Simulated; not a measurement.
Single-point calculation, with input and output: Sn31O32 (charge −1) (part 1 of 3)

- system: Sn31O32 (defect cell, 63 atoms in the cell, total charge −1)
- method: DFT PBE, scalar-relativistic, plane waves, PAW, spin-polarised

The structure derives from an entry of the Crystallography Open Database.

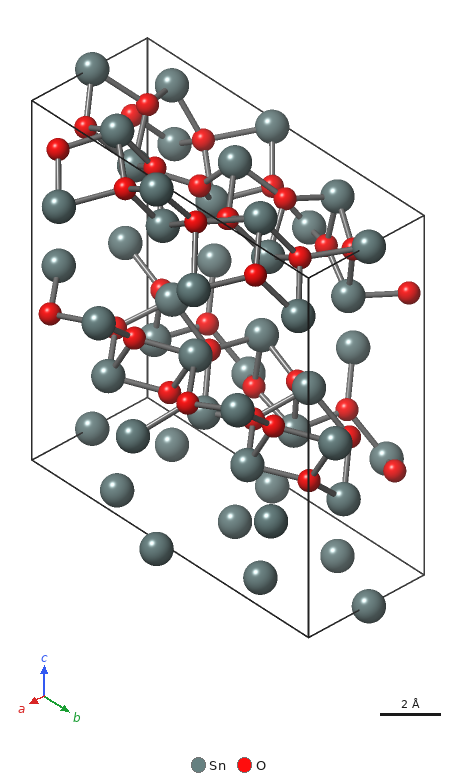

Figure 1. The structure (ball-and-stick view of the cell of the calculation, seen slightly off an axis). An atom can appear more than once, as a periodic image.

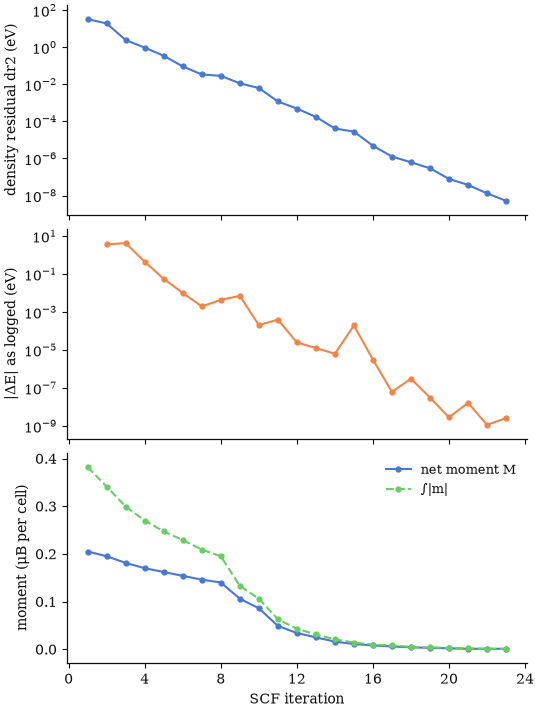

Figure 2. Convergence of the self-consistent field: density residual dr2, size of the energy change and magnetic moment against the SCF iteration. The residual falls at every step. The net moment goes from 0.2 to 0.0 μB per cell, and ∫|m| falls to zero.

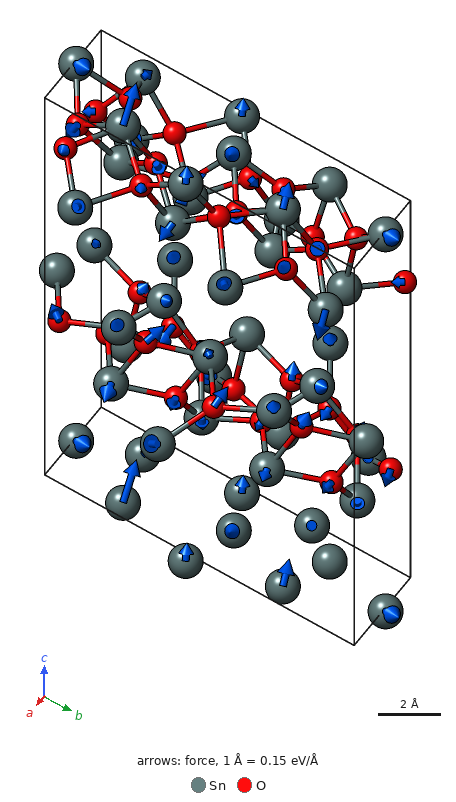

Figure 3. Forces on the atoms as blue arrows (ball-and-stick view of the cell of the calculation, seen slightly off an axis); the smallest are left out. The largest act on Sn3 (0.22 eV/Å); O37 (0.17 eV/Å); Sn5, Sn25 (0.16 eV/Å); Sn2, Sn22 (0.14 eV/Å), among others. Atoms are counted from 1 in the order of the input and aren't labelled in the picture. 

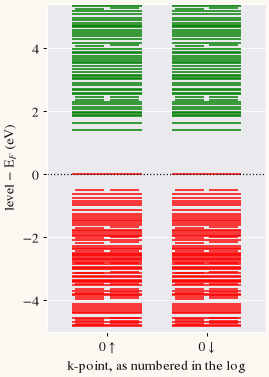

Figure 4. Kohn–Sham levels near the Fermi level (dotted) at the few k-points that the log prints; levels within 0.02 eV of each other stand side by side. The system is metallic on the full mesh.

The input that produced these results follows, with the program's output.

The input:
```yaml
crystal:
  lattice:
    - [-10.0, 0.0, 0.0]
    - [0.0, -11.44, 0.0]
    - [0.0, 5.72, 11.12]
  atoms:
    - { symbol: Sn, position: [0.0208239968, 0.4594013694, -0.0167159457] }
    - { symbol: Sn, position: [0.7619170366, 0.726491353, -0.0100267718] }
    - { symbol: Sn, position: [0.7670607322, 0.2107589461, -0.020669978] }
    - { symbol: Sn, position: [0.477234148, 0.5159036451, -0.0080934217] }
    - { symbol: Sn, position: [0.5057471612, 0.0117240768, 0.0068131218] }
    - { symbol: Sn, position: [0.1966170583, 0.1706883851, -0.0132557905] }
    - { symbol: Sn, position: [0.2220247073, 0.7795269542, -0.0173625049] }
    - { symbol: Sn, position: [-0.0092361584, 0.2375232262, 0.496213306] }
    - { symbol: Sn, position: [-0.0101871294, 0.7394206506, 0.5020269304] }
    - { symbol: Sn, position: [0.7544001549, -0.0054448119, 0.4951114205] }
    - { symbol: Sn, position: [0.759107827, 0.4907547869, 0.4914188644] }
    - { symbol: Sn, position: [0.4867905893, 0.7873176003, 0.4999613886] }
    - { symbol: Sn, position: [0.4840531464, 0.2916083532, 0.5004632788] }
    - { symbol: Sn, position: [0.2478892956, 0.5169731015, 0.4717373905] }
    - { symbol: Sn, position: [0.2488296531, 0.0238282298, 0.4846150437] }
    - { symbol: Sn, position: [0.7390957423, 0.1671233387, 0.2706858791] }
    - { symbol: Sn, position: [0.7436627824, 0.6721328891, 0.2732680278] }
    - { symbol: Sn, position: [0.5066143159, 0.9206602237, 0.2600783225] }
    - { symbol: Sn, position: [0.5111142188, 0.41796165, 0.2532359405] }
    - { symbol: Sn, position: [0.236441834, 0.6280356662, 0.2590918186] }
    - { symbol: Sn, position: [0.2384756562, 0.1239781331, 0.2628669171] }
    - { symbol: Sn, position: [0.0002216375, 0.3655552793, 0.2468025392] }
    - { symbol: Sn, position: [-0.0012841885, 0.8640508415, 0.256070888] }
    - { symbol: Sn, position: [0.7495859287, 0.3688497388, 0.790140296] }
    - { symbol: Sn, position: [0.7669666266, 0.8657140115, 0.7877512701] }
    - { symbol: Sn, position: [0.4828987497, 0.1532039428, 0.8051194442] }
    - { symbol: Sn, position: [0.497434668, 0.6443698104, 0.795857253] }
    - { symbol: Sn, position: [0.2566857087, 0.8333803175, 0.738384139] }
    - { symbol: Sn, position: [0.2293009387, 0.330844424, 0.7472812715] }
    - { symbol: Sn, position: [-0.0047860266, 0.5829087116, 0.759893806] }
    - { symbol: Sn, position: [0.0045849163, 0.0995323626, 0.7545865923] }
    - { symbol: O, position: [0.6845768591, 0.3663370911, 0.3136357303] }
    - { symbol: O, position: [0.6819032719, 0.8691195642, 0.3168291683] }
    - { symbol: O, position: [0.308525442, 0.1809595443, 0.4414372558] }
    - { symbol: O, position: [0.3143079301, 0.6733746165, 0.4327125576] }
    - { symbol: O, position: [0.070188181, 0.750710096, 0.3489096132] }
    - { symbol: O, position: [0.0663853899, 0.2446246882, 0.33649444] }
    - { symbol: O, position: [0.9268420144, 0.5330368853, 0.4085973461] }
    - { symbol: O, position: [0.9196769092, 0.0326590554, 0.4088169065] }
    - { symbol: O, position: [0.8934070533, 0.2928085974, 0.8808449099] }
    - { symbol: O, position: [0.881685503, 0.7585281853, 0.8682265364], spin: 0.2 }
    - { symbol: O, position: [0.6265868752, 0.0386758241, 0.8792996519] }
    - { symbol: O, position: [0.6235554257, 0.5511700758, 0.8781327518] }
    - { symbol: O, position: [0.3454234002, 0.8875360564, 0.911337429] }
    - { symbol: O, position: [0.4070601762, 0.358808394, 0.8363956788] }
    - { symbol: O, position: [0.1294666898, 0.5054719709, 0.8595153759] }
    - { symbol: O, position: [0.1567490885, 0.0108124689, 0.8170102256], spin: 0.2 }
    - { symbol: O, position: [0.8115535726, 0.2918934169, 0.4504799861] }
    - { symbol: O, position: [0.8117540354, 0.7952202199, 0.4541652689] }
    - { symbol: O, position: [0.5752878641, 0.1251084216, 0.3552409686] }
    - { symbol: O, position: [0.578172679, 0.6246045118, 0.3494325624] }
    - { symbol: O, position: [0.420572206, 0.9063163149, 0.4108620447] }
    - { symbol: O, position: [0.421253354, 0.3999086896, 0.402298416] }
    - { symbol: O, position: [0.183880491, 0.4619066168, 0.2893735344] }
    - { symbol: O, position: [0.1779511051, -0.0315593533, 0.3048927017] }
    - { symbol: O, position: [0.636425751, 0.2925869696, 0.8933332282] }
    - { symbol: O, position: [0.6220383374, 0.8116180244, 0.8978091467] }
    - { symbol: O, position: [0.4002289108, 0.1672804138, 0.96664486] }
    - { symbol: O, position: [0.3891880586, 0.660234838, 0.9462039501] }
    - { symbol: O, position: [0.1593686609, 0.713060515, 0.8023173406], spin: 0.2 }
    - { symbol: O, position: [0.150103716, 0.2648695911, 0.872992544] }
    - { symbol: O, position: [0.8754397761, 0.5403606054, 0.906865758] }
    - { symbol: O, position: [0.8853494421, 0.0466758776, 0.8669036658], spin: 0.2 }
magnetization:
  spin_polarized: true
total_charge: -1
basis:
  ecutwfc: 420
  fft_grid_basis: typed
kpoints:
  mp_grid: { grid: [1, 1, 1] }
hamiltonian:
  xc: pbe
  pseudopotentials: { kind: paw }
scf:
  occupations: { method: gaussian, width: 0.05 }
output:
  forces: true
  stress: false
  eigenvalues: true
  bader: true
  write_density: true
  volumetric_format: npy
  populations: true
```

Launch command:
```bash
dft run input.yaml --threads 8 --pin off --max-ram 16384MiB --backend cpu --events-out ev --progress --plain --runs-dir out
```

Log:
```
Engine: dft, aarch64-unknown-linux-gnu
Pseudopotentials: kind: paw
Pseudopotential: Sn, paw, valence charge 14, recommended cutoff 420 eV (normal), Sn.paw
Pseudopotential: O, paw, valence charge 6, recommended cutoff 420 eV (normal), O.paw
Functional definition: PBE
  parameter kappa = 0.804
  parameter beta = 0.06672455060314922
  exchange = pbe_x(kappa = kappa, mu = beta*pi^2/3)
  correlation = pbe_c(beta = beta)
Crystal: 63 atoms, lattice volume = 1272.128 Å³
Basis set: ecut = 420 eV, 24819 PW (Γ), exchange–correlation on 144×160×180 points (8 copies of the dense FFT grid, shifted against one another)
Bands: 377, of which v1, the nominal top of the filled ones, is band 314 counted from 1 (313 counted from 0)
Symmetry: 1 space group operations
Space group: P1 (ITA 1), of the structure as read, at distance tolerance 1.1e-4 Å
Magnetic group: BNS 1.1 (UNI 1), of the structure as read, at distance tolerance 1.1e-4 Å
k-points: 1
Non-local potential: Sn, projectors of the file, l = 0: 2, l = 1: 2, l = 2: 2, l = 3: 2
Non-local potential: O, projectors of the file, l = 0: 2, l = 1: 2, l = 2: 1
PAW form: soft (Blöchl's): semilocal exchange-correlation on the pseudo side does not see the compensation charge
PAW one-centre angular grid: Sn, 590 points (default); XC on 64 Gauss nodes
PAW one-centre angular grid: O, 110 points (default); XC on 64 Gauss nodes
Initial density: superposition of atomic densities (chi_scale 0.1, normalization cell, long waves kept (reshape's long-wave potential 0.34 eV rms))
Starting moments: Σ|m| = 0.8 μB on 4 of 63 sites
Initial wavefunctions: pseudopotential atomic-orbital guess
Functional: x = pbe(κ = 0.804, μ = 0.2195149727645171), c = pbe(β = 0.06672455060314922)
```

Cost: the run behind this (63 atoms in its input) needed 1.9 min on 8 threads of Arm Neoverse V1, with a peak memory of 2.8 GiB. The host was shared, so the time is rough. The program was a development build.
